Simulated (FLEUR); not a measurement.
**Energy of Au along an even scaling of the cell**

System: Au (Fm-3m, 1 atom in the cell).
Method: Kohn-Sham DFT of a periodic cell, BLYP, all-electron, no spin polarisation (FLEUR MaX-R8.1 (later development tree)).

The 5 runs differ only in the geometry, by an even scaling of the cell at fixed fractional positions. The structure derives from an entry of the Crystallography Open Database.

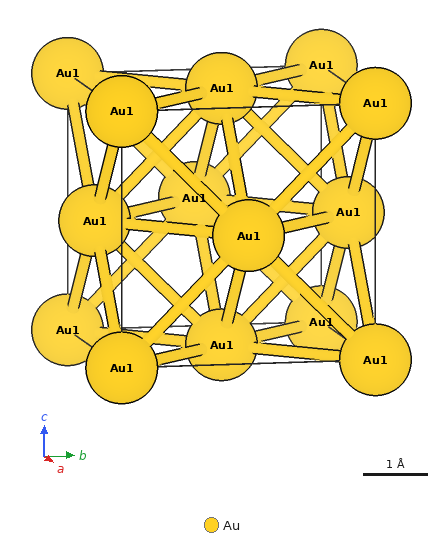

Figure 1. The structure of run 3 (ball-and-stick view of the cell 4 times as large as that of the calculation, set on its symmetry axes, seen slightly off an axis; atoms are numbered from 1 in the order of the input).

**Input of run 3**
```
<?xml version="1.0" encoding="UTF-8" standalone="no"?>
<fleurInput fleurInputVersion="0.39">
   <comment>
      Au                                                                                                  
   </comment>
   <calculationSetup>
      <cutoffs Kmax="4.1" Gmax="12.7" GmaxXC="12.7" numbands="0"/>
      <scfLoop itmax="60" minDistance="0.00001" maxIterBroyd="15" imix="Anderson" alpha="0.05" precondParam="0.0" spinf="2.0" sdNocoIR="T"/>
      <coreElectrons ctail="T" frcor="F" kcrel="0" coretail_lmax="0"/>
      <xcFunctional name="LibXC" relativisticCorrections="F">
         <LibXCName exchange="gga_x_b88" correlation="gga_c_lyp"/>
      </xcFunctional>
      <magnetism jspins="1"/>
      <soc l_soc="F" theta="0.0" phi="0.0" spav="F"/>
      <expertModes spex="0" secvar="F"/>
      <geometryOptimization l_f="F" forcealpha="1.0" forcemix="BFGS" epsdisp="0.00001" epsforce="0.00001"/>
      <ldaU l_linMix="F" mixParam="0.05" spinf="1.0"/>
   </calculationSetup>
   <cell>
      <bzIntegration valenceElectrons="19.0" mode="hist" fermiSmearingEnergy="0.00183747">
         <kPointListSelection listName="default-1"/>
         <!-- k-points included here -->
         <xi:include xmlns:xi="http://www.w3.org/2001/XInclude" href="kpts.xml"> </xi:include>
      </bzIntegration>
      <!-- symmetry operations included here -->
      <xi:include xmlns:xi="http://www.w3.org/2001/XInclude" href="sym.xml"> </xi:include>
      <bulkLattice scale="1.0000000000">
         <bravaisMatrix>
            <row-1>    0.0000000000000000     3.8455926635609998     3.8455926635609998</row-1>
            <row-2>    3.8455926635609998     0.0000000000000000     3.8455926635609998</row-2>
            <row-3>    3.8455926635609998     3.8455926635609998     0.0000000000000000</row-3>
         </bravaisMatrix>
      </bulkLattice>
   </cell>
   <atomSpecies>
      <species name="Gold (Au)" element="Au" atomicNumber="79">
         <mtSphere radius="2.47" gridPoints="833" logIncrement="0.016"/>
         <atomicCutoffs lmax="10" lnonsphr="8"/>
         <electronConfig flipSpins="F">
            <coreConfig>(1s1/2) (2s1/2) (2p1/2) (2p3/2) (3s1/2) (3p1/2) (3p3/2) (4s1/2) (3d3/2) (3d5/2) (4p1/2) (4p3/2) (4d3/2) (4d5/2) (4f5/2) (4f7/2)</coreConfig>
            <valenceConfig>(5s1/2) (5p1/2) (5p3/2) (6s1/2) (5d3/2) (5d5/2)</valenceConfig>
            <stateOccupation state="(6s1/2)" spinUp="0.500000" spinDown="0.500000"/>
         </electronConfig>
         <energyParameters s="6" p="6" d="5" f="5"/>
         <lo type="SCLO" l="0" n="5" eDeriv="0"/>
         <lo type="SCLO" l="1" n="5" eDeriv="0"/>
         <lo type="SCLO" l="1" n="5" eDeriv="1"/>
         <lo type="SCLO" l="2" n="5" eDeriv="2"/>
         <lo type="SCLO" l="3" n="5" eDeriv="2"/>
      </species>
   </atomSpecies>
   <atomGroups>
      <atomGroup species="Gold (Au)">
         <relPos label="                   1">.0000000000 .0000000000 .0000000000</relPos>
         <force calculate="T" relaxXYZ="TTT"/>
      </atomGroup>
   </atomGroups>
   <output dos="F" band="F" slice="F">
      <checks vchk="F" cdinf="F"/>
      <bandDOS minEnergy="-.5*Htr" maxEnergy="0.5*Htr" sigma="0.015" storeEVData="T"/>
      <vacuumDOS vacdos="F" integ="F" star="F" nstars="0" locx1="0.0" locy1="0.0" locx2="0.0" locy2="0.0" nstm="0" tworkf="0.0"/>
      <unfoldingBand unfoldBand="F" supercellX="1" supercellY="1" supercellZ="1"/>
      <plotting iplot="0" polar="F">
         <plot TwoD="T" vec1="  1.0  0.0  0.0" vec2="  0.0  1.0  0.0" vec3="  0.0  0.0  1.0" zero="  0.0  0.0  0.0" file="plot"/>
      </plotting>
      <chargeDensitySlicing numkpt="0" minEigenval="0.0" maxEigenval="0.0" nnne="0" pallst="F"/>
      <specialOutput eonly="F"/>
      <moessbauerParams electricFieldGradient="T" isomerShift="T" coreHyperfine="T" valenceHyperfine="T"/>
      <magneticCircularDichroism mcd="F" energyLo="-10.0" energyUp="0.0"/>
   </output>
  <!-- We include the file relax.xml here to enable relaxations (see documentation) -->
  <xi:include xmlns:xi="http://www.w3.org/2001/XInclude" href="relax.xml"> <xi:fallback/> </xi:include>
</fleurInput>
```

Command:
```bash
inpgen -f crystal.txt -profile fastHighL; fleur_MPI
```

Lattice vectors (Å) and fractional positions of run 3:
```
   0.000000    2.035000    2.035000
   2.035000    0.000000    2.035000
   2.035000    2.035000    0.000000
Au  0.000000  0.000000  0.000000
```

Run 4 has the same physical settings and fractional positions; its lattice vectors (Å) are:
```
   0.000000    2.061779    2.061779
   2.061779    0.000000    2.061779
   2.061779    2.061779    0.000000
```

**Results, with one run withheld**

| run | volume per atom (Å³) | free energy per atom, from the lowest run given (meV) |
| --- | --- | --- |
| 1 | 15.843 | 295.91 |
| 2 | 16.181 | 220.43 |
| 3 | 16.855 | 104.73 |
| 4 | 17.529 | ? |
| 5 | 17.866 | 0.00 |

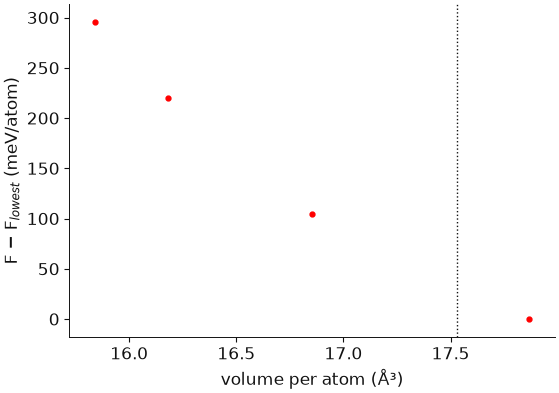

Figure 2. Free energy per atom of the runs given; the dotted line marks run 4.

Estimate the energy of run 4 from the others.

A quadratic polynomial in V^(−2/3) (the Birch–Murnaghan form), fitted to the 4 runs given, misses them by at most 0.28 meV per atom. With x = V^(−2/3) − 0.15332 Å⁻², it reads F = 134.36 + 25955 x + 9.6556e+05 x² (meV per atom). At run 4 it gives 26.67 meV per atom, and the run itself gives 26.93. The fit has no minimum inside this range.

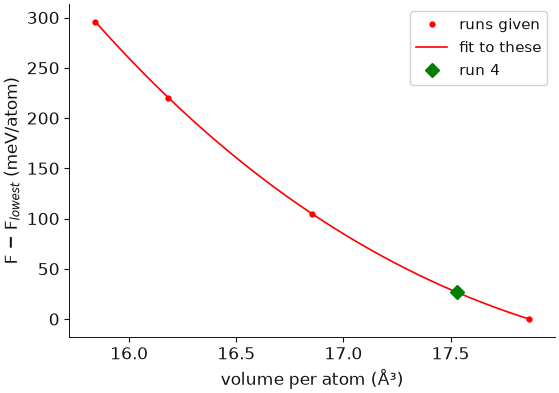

Figure 3. The fit and the withheld run.

**Output (run 4)**
```
Welcome to FLEUR        (www.flapw.de)
      MaX-Release 8.1          (www.max-centre.eu)
 func_ids         131         106         131         106
The functional 'Becke 88' is an exchange functional, it belongs to the 'GGA' family and is defined in the reference(s):
[1] A. D. Becke.,  Phys. Rev. A 38, 3098 (1988)
The functional 'Lee, Yang & Parr' is a correlation functional, it belongs to the 'GGA' family and is defined in the reference(s):
[1] C. Lee, W. Yang, and R. G. Parr.,  Phys. Rev. B 37, 785 (1988)
[2] B. Miehlich, A. Savin, H. Stoll, and H. Preuss.,  Chem. Phys. Lett. 157, 200 (1989)
 Using same functional for VXC and EXC

 ========== k-point set info ==========
 Selected k-point list: default-1
 k-point list type: mesh
 11 x 11 x 11
 Number of k points: 56

 ------------Calculation Setup---------------------------
 Number of MPI-tasks      :            1
 Number of PE/node        :            1
 Number of OMP-threads    :            1
 Most efficient MPI parallelization for:
           1           2           4           7           8          14          28          56
 Additional eigenvalue parallelization possible
 Number of basis functions:          179
 Approximate size of matrices (H+S) per k-point:         0.000 GB
 --------------------------------------------------------

 Iteration:     1   Distance:      62.61598420 me/bohr^3

 Iteration:     2   Distance:      59.39769101 me/bohr^3

 Iteration:     3   Distance:       8.59644556 me/bohr^3

 Iteration:     4   Distance:       2.92789412 me/bohr^3

 Iteration:     5   Distance:       2.79601815 me/bohr^3

 Iteration:     6   Distance:       0.29933199 me/bohr^3

 Iteration:     7   Distance:       0.06923586 me/bohr^3

 Iteration:     8   Distance:       0.00918035 me/bohr^3

 Iteration:     9   Distance:       0.00109486 me/bohr^3

 Iteration:    10   Distance:       0.00199926 me/bohr^3

 Iteration:    11   Distance:       0.00009512 me/bohr^3

 Iteration:    12   Distance:       0.00001930 me/bohr^3

 Iteration:    13   Distance:       0.00000255 me/bohr^3

 ********************************************************************
 Run finished successfully
 Stop message:
   all done
 ********************************************************************
```

Notes: Spin–orbit coupling is left out, which matters for Au.

Time and hardware: 5 timed runs behind this (BLYP equation of state) took 4.7 to 5.9 s of wall time each (median 5.2 s), on one thread of AMD EPYC 9R45 (Zen 5). The hosts were shared with other jobs.
